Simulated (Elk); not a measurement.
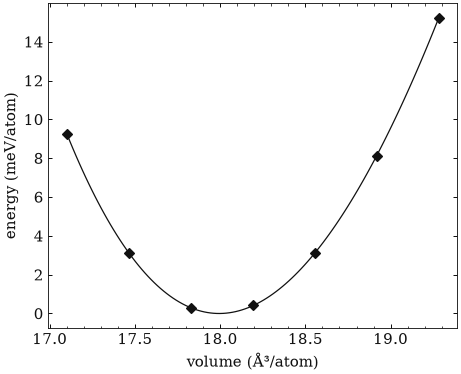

The picture above shows the energy against volume.

Method: all-electron LAPW DFT, no spin polarisation; energies at scaled volumes of the given cell, shape and fractions fixed, counted from the fit's minimum, third-order Birch-Murnaghan fit (Elk 11.2.3 (patched build)). Level: PBEsol.

### For which of these solids was it computed?
A. HfN, F-43m (No. 216)
B. Ga, P2_1/m (No. 11)
C. Bi, Im-3m (No. 229)

B, Ga: energy from 0.29 meV/atom to 15.23 meV/atom, V0 17.99 Å³/atom, B0 60.5 GPa. The others give: Bi, energy from 0.29 meV/atom to 44.44 meV/atom, V0 30.08 Å³/atom, B0 60.4 GPa; HfN, energy from 0.34 meV/atom to 61.14 meV/atom, V0 14.41 Å³/atom, B0 201 GPa.

For Bi, limits of the calculation: spin-orbit coupling left out, heavy elements.

For Ga, limits of the calculation: shape and atomic fractions are frozen while scaling, which makes layered, chain and framework solids too stiff.

Wall times: PBEsol single point (2 atoms), 17 min; PBEsol equation of state (2 runs), 1.9 to 37 min each. They ran on 2 threads of various Arm Neoverse and Intel Xeon processors. Launch command: `OMP_NUM_THREADS=2 elk`. This isn't a like-for-like benchmark. The hosts were shared with other jobs.
